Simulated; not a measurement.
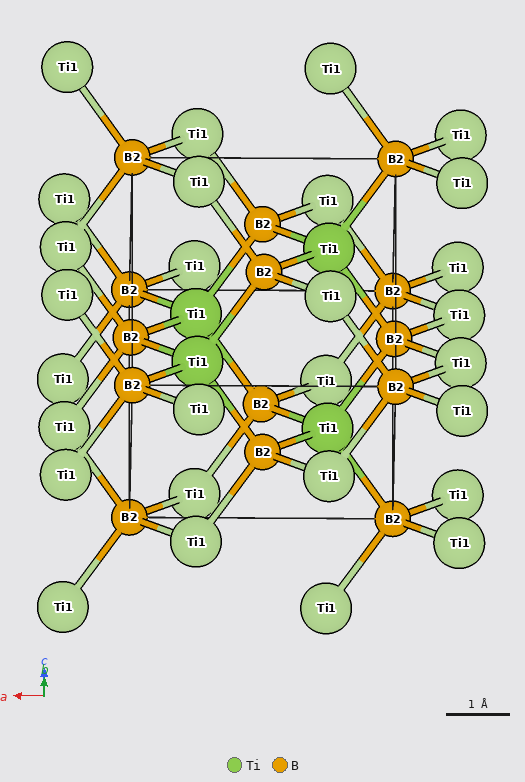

Figure 1. The input geometry (ball-and-stick view of the cell 4 times as large as that of the calculation, set on its symmetry axes, seen at an oblique angle; neighbours outside the cell are drawn fainter; atoms are numbered from 1 in the order of the input). Near neighbours in the crystal (not all of them lie inside the picture): Ti has 4 B at 1.82 Å; B has 4 Ti at 1.82 Å.

**TiB: single-point calculation**

The run: single-point calculation of TiB (F-43m, 2 atoms in the cell). Method and program: DFT PBE, scalar-relativistic, plane waves, PAW, no spin polarisation.

The structure derives from an entry of the Crystallography Open Database. It belongs to a series of runs on one base structure; here: states of the whole zone by energy, transport at constant relaxation time. Figures and captions count atoms from 1; the log counts them from 0 in places.

What the program printed
```
Engine: dft, x86_64-unknown-linux-gnu
Pseudopotentials: kind: paw
Pseudopotential: Ti, paw, valence charge 12, recommended cutoff 420 eV (normal), Ti.paw
Pseudopotential: B, paw, valence charge 3, recommended cutoff 420 eV (normal), B.paw
Functional definition: PBE
  parameter kappa = 0.804
  parameter beta = 0.06672455060314922
  exchange = pbe_x(kappa = kappa, mu = beta*pi^2/3)
  correlation = pbe_c(beta = beta)
Crystal: 2 atoms, lattice volume = 18.549 Å³
Basis set: ecut = 420 eV, 339 PW (Γ), exchange–correlation on 40×40×40 points (8 copies of the dense FFT grid, shifted against one another)
Bands: 12, of which v1, the nominal top of the filled ones, is band 8 counted from 1 (7 counted from 0)
Symmetry: 24 space group operations
Space group: F-43m (ITA 216), of the structure as read, at distance tolerance 2.6e-5 Å
k-points: 104 of 2744 (time reversal used)
Non-local potential: Ti, projectors of the file, l = 0: 3, l = 1: 2, l = 2: 3, l = 3: 1
Non-local potential: B, projectors of the file, l = 0: 2, l = 1: 2, l = 2: 1
PAW form: soft (Blöchl's): semilocal exchange-correlation on the pseudo side does not see the compensation charge
PAW one-centre angular grid: Ti, 590 points (default); XC on 64 Gauss nodes
PAW one-centre angular grid: B, 110 points (default); XC on 64 Gauss nodes
Initial density: superposition of atomic densities (neutral atoms: chi_scale 0, normalization atom), corrected by the library's trained network
Initial wavefunctions: pseudopotential atomic-orbital guess
Functional: x = pbe(κ = 0.804, μ = 0.2195149727645171), c = pbe(β = 0.06672455060314922)
SCF iter   1: F=—  HF=-2651.079421 eV  |F-HF|=—  |Δ(HF+E_count)|=         —  Δρ=9.08e-3  dr2=1.55e-2  ethr=1.77e-3  ⟨swp⟩=4.7  Hψ=6143  notcnv=0
preconditioner: auto → none  [metal: Δε(μ)=0.038 eV  Ē_g=7.999 eV  σ=0.050 eV  W_gap=0.37  n_scr=8 (ndim 8)  ℏωp=22.8 eV  f_vac=0.000  D(μ)=1.09/eV (n_scr^D=14)  sad-step TF]
SCF iter   2: F=—  HF=-2651.077947 eV  |F-HF|=—  |Δ(HF+E_count)|=   1.47e-3  Δρ=5.85e-3  dr2=6.54e-3  ethr=1.03e-4  ⟨swp⟩=1.0  Hψ=2081  notcnv=0
SCF iter   3: F=—  HF=-2651.076844 eV  |F-HF|=—  |Δ(HF+E_count)|=   1.10e-3  Δρ=4.47e-4  dr2=2.18e-5  ethr=4.36e-5  ⟨swp⟩=2.0  Hψ=1912  notcnv=0
SCF iter   4: F=—  HF=-2651.076857 eV  |F-HF|=—  |Δ(HF+E_count)|=   1.22e-5  Δρ=7.75e-5  dr2=5.69e-7  ethr=1.46e-7  ⟨swp⟩=2.2  Hψ=1826  notcnv=0
iter 5 did not close the SCF: its close was put off for the readings that it lacked (scf_convergence_deferred on its scf_iter line)
SCF iter   5: F=-2651.076857 eV  HF=-2651.076857 eV  |F-HF|=3.79e-9  |Δ(HF+E_count)|=   1.57e-7  Δρ=1.09e-5  dr2=1.10e-8  ethr=3.79e-9  ⟨swp⟩=2.3  Hψ=1780  notcnv=0
SCF iter   6: F=-2651.076857 eV  HF=-2651.076857 eV  |F-HF|=3.64e-12  |Δ(HF+E_count)|=   1.16e-9  Δρ=5.61e-7  dr2=3.02e-11  ethr=7.31e-11  ⟨swp⟩=3.0  Hψ=4739  notcnv=0
the search or the solves at the SCF's close seem to have found levels that the self-consistency loop had missed (the run counts 1). By its estimate they hold under 1e-12 electrons; where the run keeps them, the occupations were computed again with them
SCF 1 converged in 6 iterations: F = -2651.076857 eV  dr2 = 3.02e-11
  greatest PAW one-centre occupation: 0.999 electrons in one spin orbital (limit 2), on the Ti atom at site 0 (counted from 0), in its partial waves of l = 0
```

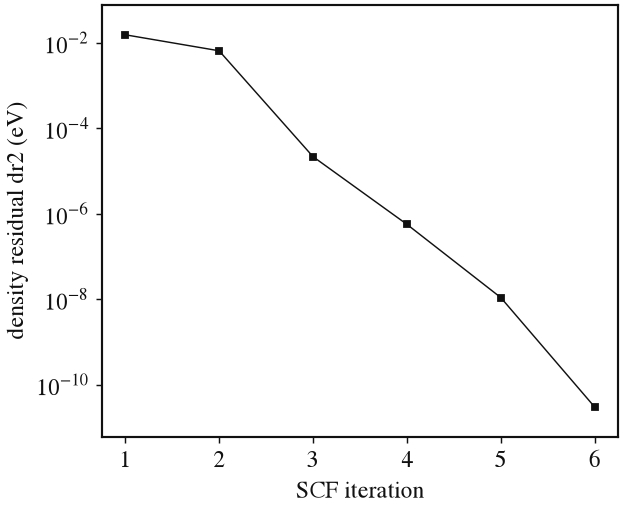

Figure 2. Convergence of the self-consistent field: density residual dr2 against the SCF iteration. The residual falls at every step.

```
NSCF: frozen V_eff on 8 k-points
SCF converged after 6 iterations
Free energy (F): -2651.076857 eV
Harris-Foulkes:  -2651.076857 eV  (|F-HF|=3.64e-12)
Internal energy: -2651.075555 eV  (E = F + TS)
E sigma→0 (E₀):  -2651.076206 eV
Entropy (-TS):   -0.001302 eV (-0.651 meV/atom)
Fermi energy:    15.370148 eV
--- Per-component energies (eV) ---
  E_band       = -87.465506
  E_kinetic    = 343.132329
  E_local      = -798.910406  (includes V_loc(G=0)·N_el)
  E_nonlocal   = 26.760470
  E_hartree    = 344.638711
  E_xc         = -135.314611
  E_vxc        = -167.674063  (∫ρ·V_xc dr)
  E_paw        = -1130.508670  (= ΣΔE_a)
  E_vpaw       = -180.051480  (= ΣTr[D̂ρ^β])
  E_aug_tail   = 0.000109  (compensation charges beyond the density's cutoff)
  E_ewald      = -1300.873488
  E_smearing   = -0.001302  (= −TS)
  E_closure    = -0.000000  (closes the sum)
  Σ components = -2651.076857   (vs F -2651.076857, Δ=0.00e0)
--- Forces (eV/Å), atoms counted from 1 ---
  atom   1  Ti     0.00000000    -0.00000000     0.00000000
  atom   2  B     -0.00000000     0.00000000    -0.00000000
  max |Σ_I F_I| component: 4.26e-16 eV/Å
--- Stress (GPa, compression-positive) ---
      119.932604       0.000000      -0.000000
        0.000000     119.932604       0.000000
       -0.000000       0.000000     119.932604
  P = ⅓ Tr σ = 119.9326 GPa (1199.326 kbar)
--- Band table (eV; the first three rows and the last of 104) ---
  k-point 0: bands = ["-39.4744", "-15.6134", "-15.6134", "-15.6134", "6.3758", "13.3641", "13.3641", "13.3641", "18.6058", "18.6058", "27.5619", "28.0715"]
  k-point 1: bands = ["-39.4685", "-15.6542", "-15.6192", "-15.6192", "6.5189", "13.3037", "13.4286", "13.4286", "18.5442", "18.5442", "27.5559", "27.9820"]
  k-point 2: bands = ["-39.4521", "-15.7675", "-15.6356", "-15.6356", "6.9305", "13.1448", "13.5992", "13.5992", "18.4163", "18.4163", "26.8067", "28.1198"]
  k-point 103: bands = ["-39.3159", "-16.1783", "-16.0765", "-15.9326", "11.1600", "11.7941", "15.3083", "15.4782", "17.5505", "19.1466", "21.2457", "22.6662"]
```

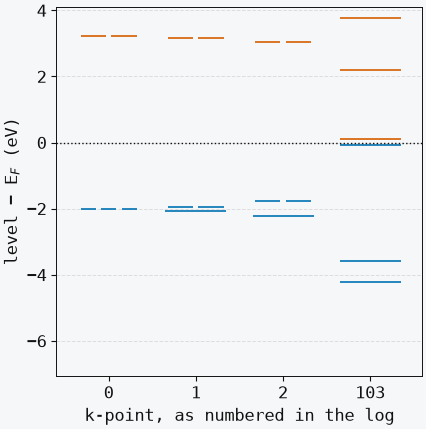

Figure 3. Kohn–Sham levels near the Fermi level (dotted) at the few k-points that the log prints; levels within 0.02 eV of each other stand side by side. The system is metallic on the full mesh.

This output came from the following input.

Input
```yaml
crystal:
  lattice:
    - [0.0, 2.1010010345, 2.1010010345]
    - [2.1010010345, 0.0, 2.1010010345]
    - [2.1010010345, 2.1010010345, 0.0]
  atoms:
    - { symbol: Ti, position: [0.75, 0.75, 0.75] }
    - { symbol: B, position: [0.0, 0.0, 0.0] }
basis:
  ecutwfc: 420
  ecutrho_ratio: 4
kpoints:
  mp_grid: { grid: [14, 14, 14] }
hamiltonian:
  xc: pbe
scf:
  occupations: { method: gaussian, width: 0.05 }
output:
  forces: true
  stress: true
  eigenvalues: true
  states_by_energy: { minimum_broadening: 0.025 }
```

Launched with:
```bash
dft run input.yaml --threads 4 --pin off --max-ram 9216MiB --backend cpu --events-out ev --progress --plain --runs-dir out
```

Results in brief

- outcome: converged
- space group (tolerance 0.01 Å): F-43m (216)
- electrons treated: 15
- free energy: −2651.0769 eV
- Fermi energy: 15.370 eV
- gap on the k-point mesh: none (metallic)
- pressure: 119.93 GPa
- largest force (length of the vector): under 0.001 eV/Å
- hardware: 4 threads of Intel Xeon (Emerald Rapids), 32 GiB of memory available, shared host
- wall time: 15 s (CPU time 55 s)
- peak memory: 0.91 GiB

Notes

The cell is under a pressure of 120 GPa at this level, so it is not at its equilibrium volume.
